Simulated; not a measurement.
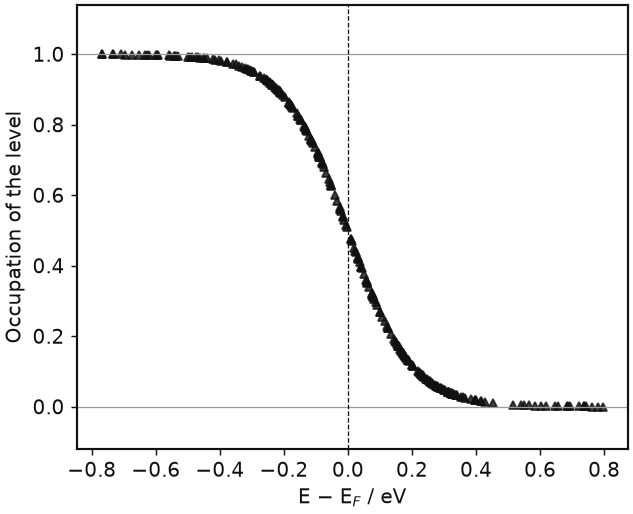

Occupations of the one-electron levels of the k mesh against their energy, from a run on Nd, space group Fm-3m (No. 225), 1 atom in the cell, with the program.

Q: Name the smearing function and its width.

A: Fermi-Dirac smearing with a width of 0.1 eV. The occupations stay between 0 and 1 and have long exponential tails; the slope at the Fermi level is 1/(4 × width).

Cost: the run behind this took 33 s of wall time on one thread of Arm Neoverse N1. The host was shared with other jobs. The program was a development build.
